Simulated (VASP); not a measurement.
## WS2 (Tungstenite): molecular dynamics

Aim: follow WS2 (Tungstenite) in time and read averages from the run. The start is a cell from a database of measured crystal structures.

Calculated with VASP 6.6.1; LDA, no spin polarisation; plane waves and PAW (W, S).

The database entry behind the starting cell differs from later determinations by our own check (an axis about 1.4 % long against later determinations), so it need not match the best structure at ambient conditions.

**1. Starting point**

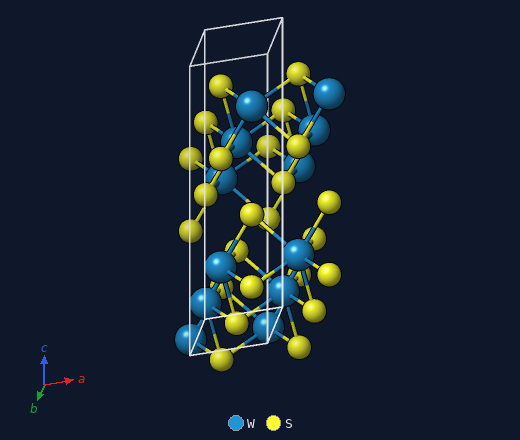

Start, viewed from a free direction; tungsten blue, sulfur yellow. 2×3×1 cells are drawn.

**2. Relax the host**

The later steps need the crystal at this functional's own lattice; a raised cutoff keeps the stress reliable while the cell changes.

Contents of INCAR:

```
SYSTEM = WS2
PREC = Accurate
ENCUT = 350
EDIFF = 1E-06
NELM = 120
ISMEAR = 0
SIGMA = 0.1
LREAL = .FALSE.
ALGO = Normal
GGA = CA
NBANDS = 24
LASPH = .TRUE.
LORBIT = 11
LWAVE = .FALSE.
LCHARG = .FALSE.
KPAR = 4
IBRION = 2
NSW = 40
ISIF = 3
EDIFFG = -0.02
POTIM = 0.4
```

Contents of POSCAR:

```
WS2
1.0
    3.1800000000      0.0000000000      0.0000000000
   -1.5900000000      2.7539607840      0.0000000000
    0.0000000000      0.0000000000     12.5000000000
W S
2 4
Direct
    0.6666666667      0.3333333333      0.7500000000
    0.3333333333      0.6666666667      0.2500000000
    0.6666666667      0.3333333333      0.3750000000
    0.3333333333      0.6666666667      0.8750000000
    0.6666666667      0.3333333333      0.1250000000
    0.3333333333      0.6666666667      0.6250000000
```

Contents of KPOINTS:

```
Automatic mesh
0
Gamma
7 7 2
0 0 0
```

Potentials, in the order of the species: W and S (LDA family, release 64).

Started as:

```bash
> mpirun -np 4 vasp_std
```

Output:

```text
[banner, memory and clock lines left out]
running    4 mpi-ranks, on    1 nodes
 distrk:  each k-point on    1 cores,    4 groups
 distr:  one band on    1 cores,    1 groups

 POSCAR found type information on POSCAR W S
 POSCAR found :  2 types and       6 ions
 LDA part: xc-table for (Slater(with rela. corr.)+CA(PZ))
 , standard interpolation
 POSCAR, INCAR and KPOINTS ok, starting setup
 FFT: planning ... GRIDC
 FFT: planning ... GRID_SOFT
 FFT: planning ... GRID
 WAVECAR not read
 entering main loop
       N       E                     dE             d eps       ncg     rms          rms(c)
DAV:   1     0.129858151538E+03    0.12986E+03   -0.12981E+04   768   0.965E+02
DAV:   2    -0.453940017087E+02   -0.17525E+03   -0.16943E+03  1056   0.221E+02
DAV:   3    -0.552721478210E+02   -0.98781E+01   -0.98181E+01  1016   0.560E+01
DAV:   4    -0.554626209185E+02   -0.19047E+00   -0.19009E+00  1040   0.816E+00
DAV:   5    -0.554667952403E+02   -0.41743E-02   -0.41716E-02  1032   0.109E+00    0.395E+01
DAV:   6    -0.530587956483E+02    0.24080E+01   -0.11191E+01  1088   0.157E+01    0.176E+01
DAV:   7    -0.527597056411E+02    0.29909E+00   -0.36714E+00  1016   0.105E+01    0.865E+00
DAV:   8    -0.525982401789E+02    0.16147E+00   -0.51024E-01  1080   0.428E+00    0.131E+00
DAV:   9    -0.525943255997E+02    0.39146E-02   -0.64486E-02  1048   0.138E+00    0.428E-01
DAV:  10    -0.525927919410E+02    0.15337E-02   -0.11328E-02  1120   0.573E-01    0.339E-01
DAV:  11    -0.525927105474E+02    0.81394E-04   -0.19090E-03  1048   0.246E-01    0.887E-02
DAV:  12    -0.525926229890E+02    0.87558E-04   -0.38444E-04  1120   0.117E-01    0.371E-02
DAV:  13    -0.525926230039E+02   -0.14847E-07   -0.34712E-05  1000   0.313E-02    0.555E-03
DAV:  14    -0.525926227852E+02    0.21868E-06   -0.23048E-06   872   0.794E-03
   1 F= -.52592623E+02 E0= -.52592623E+02  d E =-.525926E+02
 curvature:   0.00 expect dE= 0.000E+00 dE for cont linesearch  0.000E+00
 trial: gam= 0.00000 g(F)=  0.214E-01 g(S)=  0.334E+00 ort = 0.000E+00 (trialstep = 0.100E+01)
 search vector abs. value=  0.356E+00
 bond charge predicted
       N       E                     dE             d eps       ncg     rms          rms(c)
DAV:   1    -0.530023325942E+02   -0.40971E+00   -0.17240E+01   792   0.238E+01    0.936E+00
DAV:   2    -0.526138940428E+02    0.38844E+00   -0.85373E-01   840   0.527E+00    0.590E+00
DAV:   3    -0.524883164731E+02    0.12558E+00   -0.34457E-01   864   0.281E+00    0.112E+00
DAV:   4    -0.524851501930E+02    0.31663E-02   -0.10476E-02   944   0.629E-01    0.854E-01
DAV:   5    -0.524846546425E+02    0.49555E-03   -0.27054E-03   936   0.285E-01    0.356E-01
DAV:   6    -0.524841864039E+02    0.46824E-03   -0.20032E-03   928   0.224E-01    0.112E-01
DAV:   7    -0.524841715805E+02    0.14823E-04   -0.16680E-04   968   0.794E-02    0.472E-02
DAV:   8    -0.524841727258E+02   -0.11453E-05   -0.11668E-05  1024   0.192E-02    0.532E-02
DAV:   9    -0.524841770683E+02   -0.43426E-05   -0.13165E-05   968   0.171E-02    0.470E-02
DAV:  10    -0.524841830838E+02   -0.60155E-05   -0.69814E-06   952   0.133E-02    0.679E-02
DAV:  11    -0.524841845314E+02   -0.14476E-05   -0.48481E-07   496   0.420E-03    0.752E-02
DAV:  12    -0.524841883288E+02   -0.37974E-05   -0.11123E-06   520   0.498E-03    0.852E-02
DAV:  13    -0.524841886005E+02   -0.27168E-06   -0.15036E-07   472   0.230E-03
   2 F= -.52484189E+02 E0= -.52484189E+02  d E =0.108434E+00
[... from here on, the cycles between the ionic steps are left out ...]
   3 F= -.52665305E+02 E0= -.52665305E+02  d E =-.726820E-01
   4 F= -.52677607E+02 E0= -.52677607E+02  d E =-.123019E-01
   5 F= -.52677733E+02 E0= -.52677733E+02  d E =-.124284E-01
   6 F= -.52678950E+02 E0= -.52678950E+02  d E =-.121667E-02
   7 F= -.52681822E+02 E0= -.52681822E+02  d E =-.408850E-02
   8 F= -.52683660E+02 E0= -.52683660E+02  d E =-.592680E-02
   9 F= -.52683881E+02 E0= -.52683881E+02  d E =-.221253E-03
  10 F= -.52684509E+02 E0= -.52684509E+02  d E =-.849319E-03
  11 F= -.52685594E+02 E0= -.52685594E+02  d E =-.193352E-02
  12 F= -.52687118E+02 E0= -.52687118E+02  d E =-.345837E-02
  13 F= -.52687432E+02 E0= -.52687432E+02  d E =-.377221E-02
  14 F= -.52687751E+02 E0= -.52687751E+02  d E =-.409136E-02
  15 F= -.52687995E+02 E0= -.52687995E+02  d E =-.243610E-03
 ZBRENT: can't locate minimum, use default step
 trial-energy change:   -0.000244  1 .order   -0.000247   -0.000271   -0.000223
 step:   0.4211(harm=  0.6037)  dis= 0.00361  next Energy=   -52.688527 (dE=-0.776E-03)
 bond charge predicted
       N       E                     dE             d eps       ncg     rms          rms(c)
DAV:   1    -0.526895319435E+02   -0.15370E-02   -0.90423E-02   784   0.143E+00    0.318E-01
DAV:   2    -0.526886960478E+02    0.83590E-03   -0.45495E-03   784   0.413E-01    0.175E-01
DAV:   3    -0.526884852580E+02    0.21079E-03   -0.29027E-04   960   0.869E-02    0.102E-01
DAV:   4    -0.526883875997E+02    0.97658E-04   -0.32105E-04   800   0.781E-02    0.266E-02
DAV:   5    -0.526883884475E+02   -0.84774E-06   -0.18476E-05   968   0.250E-02    0.122E-02
DAV:   6    -0.526883872588E+02    0.11887E-05   -0.41692E-06   808   0.109E-02    0.695E-03
DAV:   7    -0.526883867159E+02    0.54284E-06   -0.27623E-06   616   0.931E-03
  16 F= -.52688387E+02 E0= -.52688387E+02  d E =-.635370E-03
 curvature:  -1.69 expect dE=-0.204E-03 dE for cont linesearch -0.216E-04
 trial: gam=-0.12506 g(F)=  0.831E-06 g(S)=  0.120E-03 ort = 0.461E-03 (trialstep = 0.168E+00)
 search vector abs. value=  0.266E-03
 reached required accuracy - stopping structural energy minimisation
```

Wall time 97 s (4 MPI ranks of AMD EPYC 7571, shared host); peak memory 0.6 GiB; 6.4 min of CPU time.

Lines that name or quote the potential files are left out of all logs, and their timing lines are given in words.

Parts of OUTCAR (step 2):

```text
ion  position               nearest neighbor table
   1  0.667  0.333  0.750-   4 2.41   6 2.41   4 2.41   6 2.41   4 2.41   6 2.41
   2  0.333  0.667  0.250-   3 2.41   5 2.41   3 2.41   5 2.41   3 2.41   5 2.41
   3  0.667  0.333  0.375-   2 2.41   2 2.41   2 2.41
   4  0.333  0.667  0.875-   1 2.41   1 2.41   1 2.41
   5  0.667  0.333  0.125-   2 2.41   2 2.41   2 2.41
   6  0.333  0.667  0.625-   1 2.41   1 2.41   1 2.41

  LATTYP: Found a hexagonal cell.
 ALAT       =     3.1800000000
 C/A-ratio  =     3.9308176101

 Subroutine GETGRP returns: Found 24 space group operations
 (whereof 12 operations were pure point group operations)

The static configuration has the point symmetry D_3d.
 The point group associated with its full space group is D_6h.

 Found     16 irreducible k-points:

   k-points           NKPTS =     16   k-points in BZ     NKDIM =     16   number of bands    NBANDS=     24

   dimension x,y,z NGX =    20 NGY =   20 NGZ =   80
   dimension x,y,z NGXF=    40 NGYF=   40 NGZF=  160

   ENCUT  =  350.0 eV  25.72 Ry    5.07 a.u.   4.85  4.85 19.07*2*pi/ulx,y,z

   NELECT =      36.0000    total number of electrons

 k-points in reciprocal lattice and weights: Automatic mesh
   0.00000000  0.00000000  0.00000000       0.010
   0.14285714  0.00000000  0.00000000       0.061
   0.28571429  0.00000000  0.00000000       0.061
   0.42857143  0.00000000  0.00000000       0.061
   0.14285714  0.14285714  0.00000000       0.061
   0.28571429  0.14285714  0.00000000       0.122
   0.42857143  0.14285714  0.00000000       0.061
   0.28571429  0.28571429  0.00000000       0.061
   0.00000000  0.00000000  0.50000000       0.010
[...]
0.42857143  0.14285714  0.50000000       0.061
   0.28571429  0.28571429  0.50000000       0.061

 average (electrostatic) potential at core
       1 -39.8041       2 -39.8041       3 -85.7920       4 -85.7920       5 -85.7920
       6 -85.7920

 E-fermi :   7.1473

 k-point     1 :       0.0000    0.0000    0.0000
  band No.  band energies     occupation
    ...
     14       4.5181      2.00000
     15       4.5181      2.00000
     16       5.3152      2.00000
     17       5.3232      2.00000
     18       6.7357      2.00000
     19       9.0800      0.00000
     20       9.0800      0.00000
     21       9.0930      0.00000
     22       9.0930      0.00000
     23       9.1454      0.00000
    ...

 k-point     2 :       0.1429    0.0000    0.0000
  band No.  band energies     occupation
    ...
     14       4.0218      2.00000
     15       4.4479      2.00000
     16       5.3469      2.00000
     17       5.4354      2.00000
     18       6.0516      2.00000
     19       8.4659      0.00000
     20       8.8279      0.00000
     21       8.8883      0.00000
     22       9.0201      0.00000
     23       9.1106      0.00000
    ...

 k-point     3 :       0.2857    0.0000    0.0000
  band No.  band energies     occupation
    ...
     14       4.2542      2.00000
     15       4.3658      2.00000
     16       4.6794      2.00000
     17       4.7352      2.00000
     18       4.9909      2.00000
     19       8.0768      0.00000
     20       8.5669      0.00000
     21       8.8162      0.00000
     22       9.1002      0.00000
     23       9.2930      0.00000
    ...

  Total        0.0964350      0.0964350      0.0040310     -0.0000000     -0.0000000     -0.0000000
  in kB        1.5077310      1.5077310      0.0630230     -0.0000000     -0.0000000     -0.0000000
  external PRESSURE =       1.0261617 kB  Pullay stress =       0.0000000 kB

  energy-cutoff  :      350.00
  volume of cell :      102.48
      direct lattice vectors                 reciprocal lattice vectors
     3.122875912 -0.000000000 -0.000000000     0.320217655  0.184877749  0.000000000
    -1.561437956  2.704489873 -0.000000000     0.000000000  0.369755498  0.000000000
     0.000000000 -0.000000000 12.133367794     0.000000000  0.000000000  0.082417348

 POSITION                                       TOTAL-FORCE (eV/Angst)
 -----------------------------------------------------------------------------------
      1.56144      0.90150      9.10003         0.000000     -0.000000     -0.000000
     -0.00000      1.80299      3.03334         0.000000      0.000000     -0.000000
      1.56144      0.90150      4.59677        -0.000000     -0.000000     -0.002321
     -0.00000      1.80299     10.66346         0.000000      0.000000     -0.002321
      1.56144      0.90150      1.46991         0.000000     -0.000000      0.002321
     -0.00000      1.80299      7.53660        -0.000000      0.000000      0.002321
 -----------------------------------------------------------------------------------
    total drift:                               -0.000000      0.000000     -0.000000

  FREE ENERGIE OF THE ION-ELECTRON SYSTEM (eV)
  ---------------------------------------------------
  free  energy   TOTEN  =       -52.6883867159 eV

  energy  without entropy=      -52.6883867159  energy(sigma->0) =      -52.68838672

 reached required accuracy - stopping structural energy minimisation

 total charge
# of ion       s       p       d       tot
------------------------------------------
    1        0.580   0.742   4.364   5.686
    2        0.580   0.742   4.364   5.686
    3        1.359   2.360   0.000   3.719
    4        1.359   2.360   0.000   3.719
    5        1.359   2.360   0.000   3.719
    6        1.359   2.360   0.000   3.719
--------------------------------------------------
tot          6.596  10.923   8.728  26.246

[... 3 further parts left out ...]
```

CONTCAR:

```
WS2
   1.00000000000000
     3.1228759124516814   -0.0000000000000000   -0.0000000000000000
    -1.5614379562258407    2.7044898730170051   -0.0000000000000000
     0.0000000000000000   -0.0000000000000000   12.1333677937713791
  W               S
     2     4
Direct
     0.6666666667000030    0.3333333332999970    0.7500000000000000
     0.3333333332999970    0.6666666667000030    0.2500000000000000
     0.6666666667000030    0.3333333332999970    0.3788538124094661
     0.3333333332999970    0.6666666667000030    0.8788538124094660
     0.6666666667000030    0.3333333332999970    0.1211461875905339
     0.3333333332999970    0.6666666667000030    0.6211461875905340
```

This run has no spin polarisation, although W can carry a moment. The gap is read on the k-mesh alone, so it is an upper bound where the band edges lie off the mesh. The data set W keeps the semicore shell frozen, which is cheaper and a little less accurate. The run keeps the 24 symmetry operations of its start, so it cannot find a distortion of lower symmetry.

The steps of the relaxation:

| step | energy less that of the first step (eV) | largest force (eV/Å) | pressure (GPa) | volume (Å³) |
| --- | --- | --- | --- | --- |
| 1 | 0.0000 | 0.3727 | -6.02 | 109.47 |
| 2 | 0.1084 | 1.4458 | 10.85 | 101.01 |
| 3 | -0.0727 | 0.2823 | -0.21 | 106.06 |
| 4 | -0.0850 | 0.0795 | -0.17 | 105.38 |
| 5 | -0.0851 | 0.0569 | -0.17 | 105.30 |
| 6 | -0.0863 | 0.0687 | -0.05 | 105.06 |
| 7 | -0.0892 | 0.1050 | 0.40 | 104.33 |
| 8 | -0.0910 | 0.1785 | 1.32 | 102.89 |
| 9 | -0.0913 | 0.1743 | 1.30 | 102.86 |
| 10 | -0.0919 | 0.1621 | 1.24 | 102.79 |
| 11 | -0.0930 | 0.1375 | 1.11 | 102.64 |
| 12 | -0.0945 | 0.0892 | 0.85 | 102.35 |
| 13 | -0.0948 | 0.0066 | 0.35 | 101.76 |
| 14 | -0.0951 | 0.0343 | 0.56 | 102.01 |
| 15 | -0.0954 | 0.0255 | 0.46 | 102.13 |
| 16 | -0.0958 | 0.0023 | 0.10 | 102.48 |

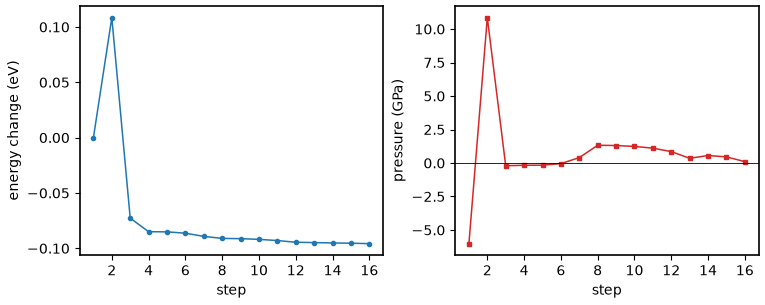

Energy and pressure along the relaxation.

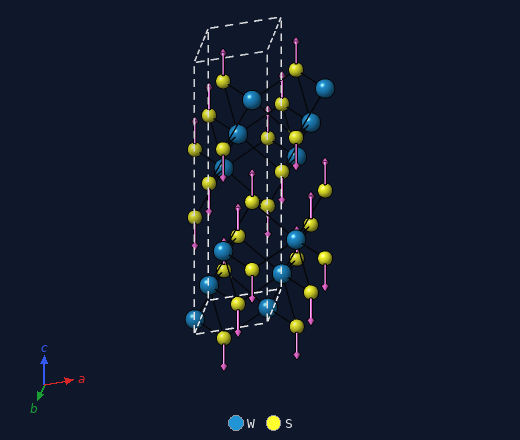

Displacements in the relaxation, exaggerated, measured against the changing cell; the longest in the cell stands for 0.05 Å. 2×3×1 cells are drawn.

| conventional cell, symmetrised | before | after | change |
| --- | --- | --- | --- |
| a (Å) | 3.180 | 3.123 | -1.8 % |
| b (Å) | 3.180 | 3.123 | -1.8 % |
| c (Å) | 12.500 | 12.133 | -2.9 % |
| volume (Å³/atom) | 18.24 | 17.08 | -6.4 % |

The atoms that moved most (Å, as changes of fractional coordinates times the final cell):

| atom | dx | dy | dz | length |
| --- | --- | --- | --- | --- |
| S3 | 0.000 | 0.000 | 0.047 | 0.047 |
| S5 | 0.000 | 0.000 | -0.047 | 0.047 |
| S6 | 0.000 | 0.000 | -0.047 | 0.047 |
| S4 | 0.000 | 0.000 | 0.047 | 0.047 |

Final coordinates:

```xyz
6
Lattice="3.1229 0.0000 0.0000 -1.5614 2.7045 0.0000 0.0000 0.0000 12.1334" Properties=species:S:1:pos:R:3 pbc="T T T"
W     1.5614    0.9015    9.1000
W     0.0000    1.8030    3.0333
S     1.5614    0.9015    4.5968
S     0.0000    1.8030   10.6635
S     1.5614    0.9015    1.4699
S     0.0000    1.8030    7.5366
```

This step gave:

```yaml
electronic_cycles: 122
electrons: 36
free_energy_toten: -52.6884 eV
fermi_energy: 7.147 eV
metallic: no
gap_on_the_k_mesh: 0.9719 eV
least_direct_gap_on_the_k_mesh: 2.344 eV
```

The run ended after 16 ionic steps, 0.096 eV below its first step, once forces and stress met EDIFFG = -0.02.

[end of part 1 of 4]

[Lines on the potential files, build, host, timing and source positions are cut from VASP's logs without a mark.]

[Logs are printed without paths, hosts, clocks, repeated set-up lines and the standing remarks that a program may print on its own settings, such as how far it seeks lower states.]

[Hosts, paths, dates, database ids (printed as entryN), source tags and the programs' standing remarks are cut or masked in the printed files.]

[Runs that stopped without an error message from VASP are left out.]
